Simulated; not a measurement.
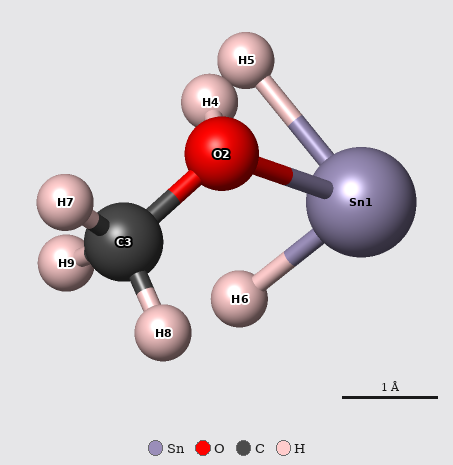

**Figure 1.** The starting structure (ball-and-stick view, seen at a tilt; atoms are numbered from 1 in the order of the input). Sticks mark near contacts. Bond lengths as drawn: C–H 1.09 to 1.10 Å, C–O 1.43 Å, H–O 0.95 Å, H–Sn 1.78 to 1.94 Å and O–Sn 2.27 Å.

**Geometry relaxation, with input and output: CH₆OSn**

The run: geometry relaxation of CH₆OSn. Method and program: RKS PBE0-D4/def2-TZVP.

The geometry is a transition state displaced along its imaginary mode. The reaction was set up to form O2–H4 and to break Sn1–O2 and Sn1–H4 (atoms counted from 1 in the order of the input); sticks are drawn by distance alone. Figures and captions count atoms from 1; the log counts them from 0 in places.

### Input file
```yaml
crystal:
  periodic: [false, false, false]
  atoms:
    - {symbol: Sn, position_ang: [-1.888470, -0.062741, 0.967246]}
    - {symbol: O, position_ang: [-0.176369, 0.811600, -0.240980]}
    - {symbol: C, position_ang: [0.694891, -0.063741, -0.962113]}
    - {symbol: H, position_ang: [-0.035060, 0.901326, 0.693555]}
    - {symbol: H, position_ang: [-0.449713, 0.852203, 1.890506]}
    - {symbol: H, position_ang: [-0.905248, -1.542815, 1.130041]}
    - {symbol: H, position_ang: [1.463230, 0.523800, -1.461768]}
    - {symbol: H, position_ang: [0.151304, -0.634661, -1.732667]}
    - {symbol: H, position_ang: [1.145534, -0.784971, -0.283922]}
basis:
  gaussian: {orbitals: def2-TZVP}
hamiltonian: {xc: pbe0, dispersion: d4}
relax: {f_tol: 0.005, max_steps: 200}
```

Command:
```bash
dft run in.yaml --threads 4 --pin off --events-out ev --progress --plain --max-ram 9574MiB
```

### Log
```
Functional definition: PBE0
  name "PBE0"
  cite "Adamo & Barone, J. Chem. Phys. 110, 6158 (1999) doi:10.1063/1.478522"
  cite "Perdew, Burke & Ernzerhof, Phys. Rev. Lett. 77, 3865 (1996) doi:10.1103/PhysRevLett.77.3865"
  parent pbe
  parameter a = 0.25
  parameter kappa = 0.804
  parameter beta = 0.06672455060314922
  exchange = (1 - a)*pbe_x(kappa = kappa, mu = beta*pi^2/3) + a*exact_x
  correlation = pbe_c(beta = beta)
1056 factors; their error is unknown
mean field evaluation 1: about -9004.8817 eV, gradient 4.8e1 eV
mean field evaluation 2: about -8995.9165 eV, gradient 8.3e1 eV
mean field evaluation 4: about -9009.4885 eV, gradient 4.3e0 eV
mean field evaluation 8: about -9009.5264 eV, gradient 4.1e-2 eV
mean field evaluation 16: about -9009.6038 eV, gradient 1.0e-4 eV
mean field -9009.60384001 eV, -331.0968341916 hartree, gradient 3.3e-5 eV, S^2 0.000000; 0 other end points of the search recorded, 0 dependent functions left out
the calculation of the forces begins
reference -9009.60387400 eV, -331.0968354406 hartree; 21, 21 occupied and 127, 127 virtual orbitals, 1056 factors
relax step   1: F+E_penalty+E_count = -9009.73409745 eV  Δ(F+E_penalty+E_count) = +0.000e0 eV  max|allowed force component| = 4.094e0 eV/Å  Δτ_max = 0.0000 Å  (28 SCF iters, accepted)
these checks for a lower state are left out or cut short: starts, cluster_reference, orbital_swaps, neighbouring_geometries, increment
1056 factors; their error is unknown
mean field -9010.01571301 eV, -331.1119702451 hartree, gradient 1.3e-5 eV, S^2 0.000000; 0 other end points of the search recorded, 0 dependent functions left out
[... from here on the field's lines of each further geometry are left out, up to the last ...]
relax step   2: F+E_penalty+E_count = -9010.14437011 eV  Δ(F+E_penalty+E_count) = -4.103e-1 eV  max|allowed force component| = 6.272e-1 eV/Å  Δτ_max = 0.1949 Å  (30 SCF iters, accepted)
relax step   3: F+E_penalty+E_count = -9010.23715056 eV  Δ(F+E_penalty+E_count) = -9.278e-2 eV  max|allowed force component| = 1.795e0 eV/Å  Δτ_max = 0.1943 Å  (30 SCF iters, accepted)
relax step   4: F+E_penalty+E_count = -9010.28823970 eV  Δ(F+E_penalty+E_count) = -5.109e-2 eV  max|allowed force component| = 1.257e0 eV/Å  Δτ_max = 0.1999 Å  (30 SCF iters, accepted)
relax step   5: F+E_penalty+E_count = -9010.33758303 eV  Δ(F+E_penalty+E_count) = -4.934e-2 eV  max|allowed force component| = 6.163e-1 eV/Å  Δτ_max = 0.1294 Å  (30 SCF iters, accepted)
relax step   6: F+E_penalty+E_count = -9010.33860857 eV  Δ(F+E_penalty+E_count) = -1.026e-3 eV  max|allowed force component| = 2.600e-1 eV/Å  Δτ_max = 0.1747 Å  (30 SCF iters, accepted)
relax step   7: F+E_penalty+E_count = -9010.36466228 eV  Δ(F+E_penalty+E_count) = -2.605e-2 eV  max|allowed force component| = 6.525e-2 eV/Å  Δτ_max = 0.2000 Å  (30 SCF iters, accepted)
relax step   8: F+E_penalty+E_count = -9010.36784390 eV  Δ(F+E_penalty+E_count) = -3.182e-3 eV  max|allowed force component| = 6.450e-2 eV/Å  Δτ_max = 0.1203 Å  (30 SCF iters, accepted)
relax step   9: F+E_penalty+E_count = -9010.36873269 eV  Δ(F+E_penalty+E_count) = -8.888e-4 eV  max|allowed force component| = 7.783e-2 eV/Å  Δτ_max = 0.0280 Å  (31 SCF iters, accepted)
relax step  10: F+E_penalty+E_count = -9010.36953017 eV  Δ(F+E_penalty+E_count) = -7.975e-4 eV  max|allowed force component| = 2.813e-2 eV/Å  Δτ_max = 0.0242 Å  (31 SCF iters, accepted)
relax step  11: F+E_penalty+E_count = -9010.36968351 eV  Δ(F+E_penalty+E_count) = -1.533e-4 eV  max|allowed force component| = 6.193e-3 eV/Å  Δτ_max = 0.0180 Å  (32 SCF iters, accepted)
relax step  12: F+E_penalty+E_count = -9010.36972861 eV  Δ(F+E_penalty+E_count) = -4.510e-5 eV  max|allowed force component| = 9.155e-3 eV/Å  Δτ_max = 0.0199 Å  (32 SCF iters, accepted)
relax step  13: F+E_penalty+E_count = -9010.36972956 eV  Δ(F+E_penalty+E_count) = -9.497e-7 eV  max|allowed force component| = 1.303e-2 eV/Å  Δτ_max = 0.0084 Å  (31 SCF iters, accepted)
relax step  14: F+E_penalty+E_count = -9010.36975023 eV  Δ(F+E_penalty+E_count) = -2.068e-5 eV  max|allowed force component| = 5.628e-3 eV/Å  Δτ_max = 0.0042 Å  (32 SCF iters, accepted)
the calculation of the forces begins
reference -9010.24128661 eV, -331.1202599219 hartree; 21, 21 occupied and 127, 127 virtual orbitals, 1056 factors
relax step  15: F+E_penalty+E_count = -9010.36975726 eV  Δ(F+E_penalty+E_count) = -7.025e-6 eV  max|allowed force component| = 2.896e-3 eV/Å  Δτ_max = 0.0038 Å  (32 SCF iters, accepted)
1056 factors; their error is unknown
mean field evaluation 128: about -9010.1642 eV, gradient 4.1e-1 eV
```

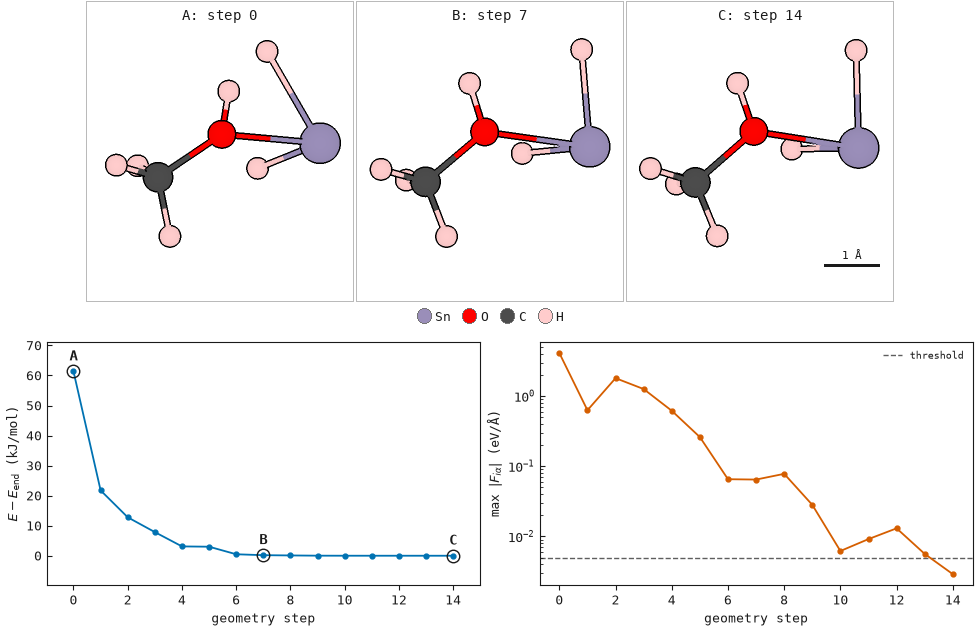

**Figure 2.** Frames of the relaxation (ball-and-stick view, seen at a tilt) above the curves, on which the letters mark them (the first geometry is step 0 here and step 1 in the log).

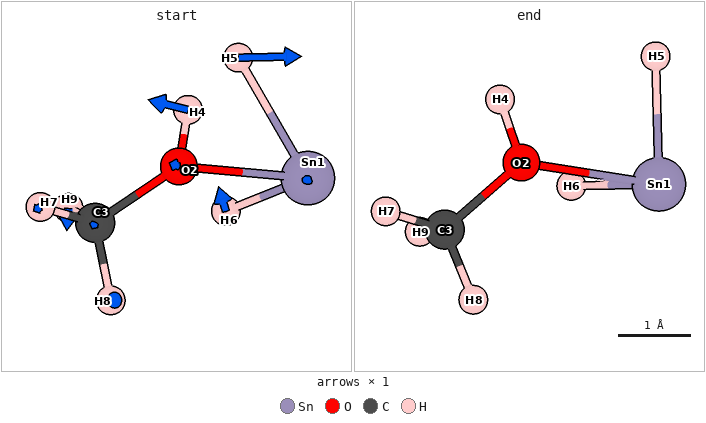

**Figure 3.** Before (left) and after (right) the relaxation, at one scale (ball-and-stick view, seen at a tilt). The blue arrows give the displacements, at true length. The atom that moves furthest after the best rigid fit is H5 (0.91 Å). By element the largest moves are H 0.91 Å, O 0.17 Å, Sn 0.13 Å, C 0.11 Å. Among the contacts that change: Sn1–H5 1.939 → 1.783 Å, Sn1–O2 2.271 → 2.391 Å, C3–H8 1.102 → 1.089 Å, O2–H4 0.949 → 0.963 Å. Among the angles that change: Sn1–O2–H4 68.0° → 101.9°, O2–Sn1–H5 60.8° → 80.7°, C3–O2–H4 117.6° → 109.7°. Over 14 geometry steps the energy falls by 61.3 kJ/mol. Largest force component: 4.1 eV/Å at the start, 0.0029 eV/Å at the end. (Atoms are counted from 1 in the order of the input.)

```
mean field -9010.24125153 eV, -331.1202586330 hartree, gradient 7.5e-6 eV, S^2 0.000000; 1 other end points of the search recorded, 0 dependent functions left out
the calculation of the forces begins
reference -9010.24128661 eV, -331.1202599219 hartree; 21, 21 occupied and 127, 127 virtual orbitals, 1056 factors
Total energy: -9010.36979233 eV, -331.1249824202 hartree
Atom 0 at    -1.867315    -0.227241     0.986974 Å, force    -0.000310     0.000828     0.000313 eV/Å
Atom 1 at    -0.036142     0.756942    -0.195148 Å, force    -0.000047     0.001683     0.000972 eV/Å
Atom 2 at     0.695310    -0.091855    -1.076918 Å, force    -0.001415    -0.002065     0.002896 eV/Å
Atom 3 at     0.533473     1.044167     0.525917 Å, force    -0.001492    -0.000773    -0.000765 eV/Å
Atom 4 at    -1.272656     0.881975     2.249602 Å, force     0.000006    -0.000756    -0.000577 eV/Å
Atom 5 at    -0.642480    -1.443288     1.448436 Å, force     0.000567     0.000478     0.000248 eV/Å
Atom 6 at     1.515721     0.461307    -1.538641 Å, force     0.001499    -0.000084    -0.000738 eV/Å
Atom 7 at    -0.000636    -0.411748    -1.851038 Å, force    -0.000289     0.000599    -0.000720 eV/Å
Atom 8 at     1.074824    -0.970258    -0.549286 Å, force     0.001481     0.000090    -0.001629 eV/Å
Dipole moment:     0.574120     0.086910    -0.397382 e Å
```

### Trajectory as extended XYZ (Å, eV, eV/Å), 15 frames, from step=1 to step=15
```
9
Properties=species:S:1:pos:R:3:forces:R:3 step=1 energy=-9009.73410
Sn   -1.8885   -0.0627    0.9672   -0.1357   0.0135   0.7104
O    -0.1764    0.8116   -0.2410   -0.5500  -0.4561  -4.0941
C     0.6949   -0.0637   -0.9621   -0.0606   0.0340   0.1515
H    -0.0351    0.9013    0.6936    1.6879   0.4246   2.0481
H    -0.4497    0.8522    1.8905   -1.0060  -0.3857   0.7629
H    -0.9052   -1.5428    1.1300   -0.0332   0.0019  -0.0631
H     1.4632    0.5238   -1.4618    0.1028   0.0766   0.0345
H     0.1513   -0.6347   -1.7327   -0.1442   0.3656   0.3446
H     1.1455   -0.7850   -0.2839    0.1390  -0.0744   0.1051
9
Properties=species:S:1:pos:R:3:forces:R:3 step=2 energy=-9010.14437
Sn   -1.8832   -0.0493    1.0320   -0.2671  -0.1441   0.2321
O    -0.1743    0.8020   -0.3143   -0.3733   0.1841   0.0876
C     0.7111   -0.0748   -0.9887    0.0618  -0.1000   0.0949
H     0.0626    0.9639    0.6373    0.6272   0.0590  -0.5633
H    -0.5879    0.8045    2.0194   -0.2606  -0.0864   0.1725
H    -0.9098   -1.5420    1.1255   -0.0104   0.0283  -0.0246
H     1.4781    0.5167   -1.4866    0.1357  -0.0319  -0.0579
H     0.1443   -0.6389   -1.7362    0.0192   0.1281   0.0940
H     1.1592   -0.7821   -0.2885    0.0675  -0.0371  -0.0353
9
Properties=species:S:1:pos:R:3:forces:R:3 step=3 energy=-9010.23715
Sn   -1.9280   -0.0671    1.0651    0.0576   0.0094   0.0194
O    -0.1690    0.7846   -0.3158    0.4715   0.6578   1.7086
C     0.7205   -0.0805   -1.0004    0.1304  -0.1134   0.0039
H     0.2210    1.0622    0.5829   -0.5923  -0.5036  -1.7954
H    -0.7052    0.7699    2.1096   -0.1326  -0.0396   0.1355
H    -0.9476   -1.5542    1.1161    0.0076  -0.0038   0.0154
H     1.4625    0.5149   -1.5363    0.0546  -0.0476  -0.0374
H     0.1335   -0.6608   -1.7139    0.0255   0.0446   0.0092
H     1.2124   -0.7691   -0.3075   -0.0224  -0.0037  -0.0591
9
Properties=species:S:1:pos:R:3:forces:R:3 step=4 energy=-9010.28824
Sn   -1.8825   -0.0748    1.0864   -0.2220  -0.0901   0.0669
O    -0.1889    0.8146   -0.3800    0.4995   0.2691   1.2567
C     0.7148   -0.0863   -1.0185    0.1598  -0.1509  -0.1288
H     0.2163    1.1270    0.4719   -0.2374  -0.2131  -1.1276
H    -0.7958    0.7378    2.2848   -0.0010  -0.0111  -0.1889
H    -0.8726   -1.5416    1.1534    0.0396   0.0234  -0.0177
H     1.5399    0.4607   -1.4910   -0.1455   0.0224   0.0964
H     0.1554   -0.6138   -1.7932   -0.0094   0.0701   0.0680
H     1.1135   -0.8236   -0.3139   -0.0836   0.0803  -0.0249
9
Properties=species:S:1:pos:R:3:forces:R:3 step=5 energy=-9010.33758
Sn   -1.9127   -0.0988    1.0778    0.0833   0.0569   0.0791
O    -0.1670    0.8083   -0.3342    0.4872   0.1742   0.6163
C     0.7151   -0.0912   -1.0109    0.0895  -0.0794  -0.1141
H     0.3126    1.1997    0.4253   -0.3290  -0.2361  -0.6084
H    -0.8477    0.7173    2.2944   -0.1074  -0.0609  -0.1338
H    -0.8836   -1.5528    1.1440    0.0176   0.0059  -0.0050
H     1.5141    0.4621   -1.5247   -0.1924  -0.0371   0.1266
H     0.1202   -0.6252   -1.7561    0.0435   0.0839   0.1092
H     1.1491   -0.8194   -0.3158   -0.0923   0.0925  -0.0700
9
Properties=species:S:1:pos:R:3:forces:R:3 step=6 energy=-9010.33861
Sn   -1.8821   -0.1438    1.0881   -0.2600   0.1125  -0.2039
O    -0.1176    0.7754   -0.2810   -0.2549   0.1473   0.2158
C     0.7125   -0.1008   -1.0316    0.1173   0.0906   0.0959
H     0.3812    1.1777    0.4411    0.0421  -0.0786  -0.1445
H    -0.9826    0.8282    2.2894    0.1116  -0.1348   0.0207
H    -0.8371   -1.5762    1.1805    0.1672   0.0339   0.1346
H     1.5016    0.4764   -1.5164    0.0453  -0.0548  -0.0818
H     0.0852   -0.5701   -1.7861   -0.0206   0.0006  -0.0127
H     1.1390   -0.8668   -0.3841    0.0521  -0.1167  -0.0241
9
Properties=species:S:1:pos:R:3:forces:R:3 step=7 energy=-9010.36466
Sn   -1.8963   -0.1716    1.0318    0.0248  -0.0653  -0.0183
O    -0.1032    0.7673   -0.2513    0.0650   0.0008  -0.0252
C     0.7052   -0.0961   -1.0485   -0.0569  -0.0340  -0.0463
H     0.4315    1.1321    0.4607    0.0015   0.0255   0.0455
H    -1.0793    0.8145    2.2702   -0.0094   0.0543   0.0435
H    -0.7351   -1.4976    1.3336   -0.0208   0.0099  -0.0237
H     1.5245    0.4647   -1.5041   -0.0062   0.0082   0.0234
H     0.0620   -0.4842   -1.8372    0.0056  -0.0155   0.0106
H     1.0908   -0.9292   -0.4554   -0.0036   0.0161  -0.0093
9
Properties=species:S:1:pos:R:3:forces:R:3 step=8 energy=-9010.36784
Sn   -1.8838   -0.1995    0.9970    0.0232   0.0013  -0.0406
O    -0.0519    0.7821   -0.2202   -0.0189  -0.0645   0.0324
C     0.6991   -0.0912   -1.0629   -0.0283  -0.0052   0.0239
H     0.4981    1.0706    0.5167   -0.0101   0.0041  -0.0443
H    -1.1934    0.8510    2.2597    0.0023   0.0153   0.0243
H    -0.6861   -1.4712    1.3751   -0.0003   0.0139  -0.0049
H     1.5067    0.4582   -1.5488    0.0312   0.0202  -0.0142
H     0.0146   -0.4663   -1.8238   -0.0009   0.0284   0.0357
H     1.0970   -0.9338   -0.4930    0.0018  -0.0134  -0.0124
9
Properties=species:S:1:pos:R:3:forces:R:3 step=9 energy=-9010.36873
Sn   -1.8834   -0.2049    0.9946    0.0778  -0.0073   0.0053
O    -0.0484    0.7712   -0.2109   -0.0432  -0.0679  -0.0648
C     0.6984   -0.0940   -1.0667   -0.0534  -0.0113   0.0334
H     0.5093    1.0672    0.5148    0.0321   0.0158   0.0294
H    -1.2196    0.8592    2.2656   -0.0137  -0.0062  -0.0126
H    -0.6666   -1.4576    1.3891   -0.0363   0.0208  -0.0040
H     1.5092    0.4593   -1.5431    0.0275   0.0076  -0.0118
H     0.0105   -0.4511   -1.8340    0.0207   0.0280   0.0511
H     1.0907   -0.9493   -0.5096   -0.0114   0.0206  -0.0260
9
Properties=species:S:1:pos:R:3:forces:R:3 step=10 energy=-9010.36953
Sn   -1.8716   -0.2143    0.9904   -0.0020  -0.0020  -0.0035
O    -0.0454    0.7654   -0.2064    0.0072   0.0147   0.0281
C     0.6961   -0.0939   -1.0691    0.0276   0.0226  -0.0076
H     0.5191    1.0664    0.5136   -0.0126  -0.0037  -0.0119
H    -1.2409    0.8657    2.2615    0.0021   0.0013  -0.0027
H    -0.6565   -1.4545    1.4109    0.0004   0.0016   0.0031
H     1.5147    0.4576   -1.5385   -0.0213  -0.0198   0.0159
H     0.0062   -0.4333   -1.8394   -0.0134  -0.0068  -0.0192
H     1.0784   -0.9592   -0.5230    0.0121  -0.0079  -0.0022
9
Properties=species:S:1:pos:R:3:forces:R:3 step=11 energy=-9010.36968
Sn   -1.8720   -0.2182    0.9895    0.0033   0.0003   0.0012
O    -0.0417    0.7593   -0.1999    0.0030   0.0016  -0.0057
C     0.6968   -0.0925   -1.0729    0.0015   0.0054   0.0004
H     0.5247    1.0557    0.5199   -0.0011  -0.0005   0.0021
H    -1.2506    0.8738    2.2549   -0.0027  -0.0009  -0.0007
H    -0.6570   -1.4521    1.4288    0.0003   0.0012   0.0005
H     1.5127    0.4626   -1.5408   -0.0041  -0.0014   0.0031
H     0.0038   -0.4267   -1.8436   -0.0028   0.0006  -0.0013
H     1.0835   -0.9618   -0.5359    0.0026  -0.0062   0.0004
9
Properties=species:S:1:pos:R:3:forces:R:3 step=12 energy=-9010.36973
Sn   -1.8689   -0.2231    0.9858    0.0029  -0.0006   0.0092
O    -0.0359    0.7570   -0.1951    0.0089   0.0028   0.0014
C     0.6962   -0.0919   -1.0764   -0.0017  -0.0007   0.0032
H     0.5333    1.0458    0.5259   -0.0041  -0.0045  -0.0091
H    -1.2696    0.8797    2.2531   -0.0019  -0.0044  -0.0087
H    -0.6488   -1.4456    1.4440   -0.0022   0.0029  -0.0015
H     1.5127    0.4628   -1.5432   -0.0012   0.0034   0.0004
H    -0.0009   -0.4181   -1.8471    0.0014   0.0034   0.0043
H     1.0820   -0.9665   -0.5471   -0.0022  -0.0022   0.0009
9
Properties=species:S:1:pos:R:3:forces:R:3 step=13 energy=-9010.36973
Sn   -1.8676   -0.2274    0.9847    0.0046   0.0056   0.0068
O    -0.0347    0.7561   -0.1923    0.0124   0.0076   0.0052
C     0.6950   -0.0917   -1.0764    0.0074   0.0039  -0.0013
H     0.5358    1.0423    0.5289   -0.0120  -0.0075  -0.0130
H    -1.2738    0.8835    2.2469   -0.0044  -0.0058  -0.0015
H    -0.6427   -1.4428    1.4477   -0.0013  -0.0006   0.0020
H     1.5132    0.4624   -1.5414   -0.0048  -0.0008   0.0022
H    -0.0033   -0.4129   -1.8478   -0.0009  -0.0001  -0.0028
H     1.0781   -0.9694   -0.5504   -0.0008  -0.0023   0.0023
9
Properties=species:S:1:pos:R:3:forces:R:3 step=14 energy=-9010.36975
Sn   -1.8678   -0.2259    0.9855    0.0012   0.0016   0.0052
O    -0.0356    0.7570   -0.1944    0.0049   0.0034   0.0035
C     0.6955   -0.0918   -1.0764    0.0042   0.0018  -0.0011
H     0.5339    1.0441    0.5269   -0.0042  -0.0030  -0.0056
H    -1.2714    0.8812    2.2495   -0.0024  -0.0014  -0.0021
H    -0.6448   -1.4438    1.4470   -0.0002  -0.0003  -0.0007
H     1.5139    0.4621   -1.5411   -0.0029  -0.0010   0.0017
H    -0.0017   -0.4142   -1.8484   -0.0003   0.0001  -0.0015
H     1.0781   -0.9687   -0.5486   -0.0003  -0.0011   0.0008
9
Properties=species:S:1:pos:R:3:forces:R:3 step=15 energy=-9010.36976
Sn   -1.8673   -0.2272    0.9870   -0.0003   0.0008   0.0003
O    -0.0361    0.7569   -0.1951    0.0000   0.0017   0.0010
C     0.6953   -0.0919   -1.0769   -0.0014  -0.0021   0.0029
H     0.5335    1.0442    0.5259   -0.0015  -0.0008  -0.0008
H    -1.2727    0.8820    2.2496    0.0000  -0.0008  -0.0006
H    -0.6425   -1.4433    1.4484    0.0006   0.0005   0.0002
H     1.5157    0.4613   -1.5386    0.0015  -0.0001  -0.0007
H    -0.0006   -0.4117   -1.8510   -0.0003   0.0006  -0.0007
H     1.0748   -0.9703   -0.5493    0.0015   0.0001  -0.0016
```

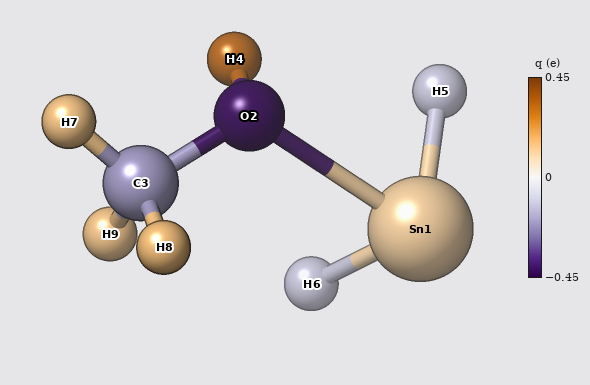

**Figure 4.** Mulliken charges, as the colour of each atom (ball-and-stick view, seen at a tilt; atoms are numbered from 1 in the order of the input; Mulliken charges depend strongly on the basis). By element: Sn +0.12, O −0.43, C −0.21 and H −0.14 to +0.35 e.

### Key numbers

| quantity | value |
| --- | --- |
| outcome | converged |
| total energy | −9010.3698 eV |
| mean-field energy | −9010.2413 eV |
| dispersion energy | −0.1285 eV |
| SCF solution under orbital rotations | stable |
| largest force (length of the vector) at the end | 0.004 eV/Å |
| dipole moment | 3.38 D |
| hardware | 4 threads of Intel Xeon, 31 GiB of memory available, shared host |
| wall time | 15 s (CPU time 52 s) |
| peak memory | 0.33 GiB |
